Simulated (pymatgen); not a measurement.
# X-ray and neutron powder patterns of RbBrF₄

RbBrF₄, tetragonal, space group I4/mcm (No. 140), a = 6.351 Å and c = 11.489 Å. Both patterns were computed from this one structure by kinematic theory, for Cu Kα radiation (1.5418 Å) and neutrons of 1.594 Å (nuclear scattering alone). The axis Q = 4π sin θ/λ doesn’t depend on the wavelength, so lines of the same planes stand at the same place.

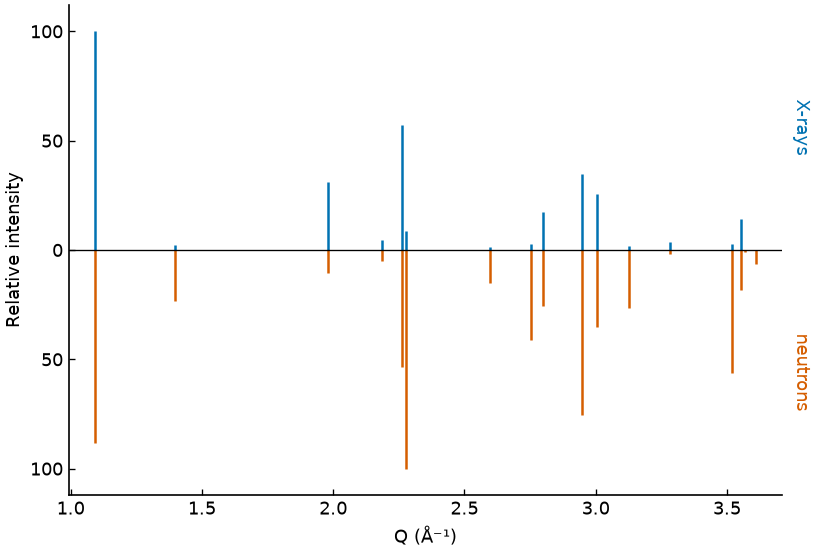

In the range that both cover, (002) (d = 5.745 Å) is the strongest line with X-rays and (211) (d = 2.757 Å) with neutrons. (211) goes from 9 % with X-rays to 100 % with neutrons. X-rays scatter from electrons, so Rb with 37 of them outweighs F with 9, and the atoms' scattering falls off towards high Q. Neutrons scatter from nuclei, without such a fall-off, and with scattering lengths that have nothing to do with the number of electrons: 7.1 fm for Rb, 6.8 fm for Br and 5.7 fm for F. The X-ray pattern was computed with the atoms at rest, the neutron pattern with B factors of 0.5 to 1.0 Å². Both patterns are scaled to their strongest line in the range shown; lines under about 1 % are missing.

What the underlying runs cost (pymatgen, RbBrF4), all on 1 thread of Arm Neoverse V1, shared host:

| run | wall time |
| --- | --- |
| X-ray powder pattern | 1.5 s |
| neutron powder pattern | 1.5 s |
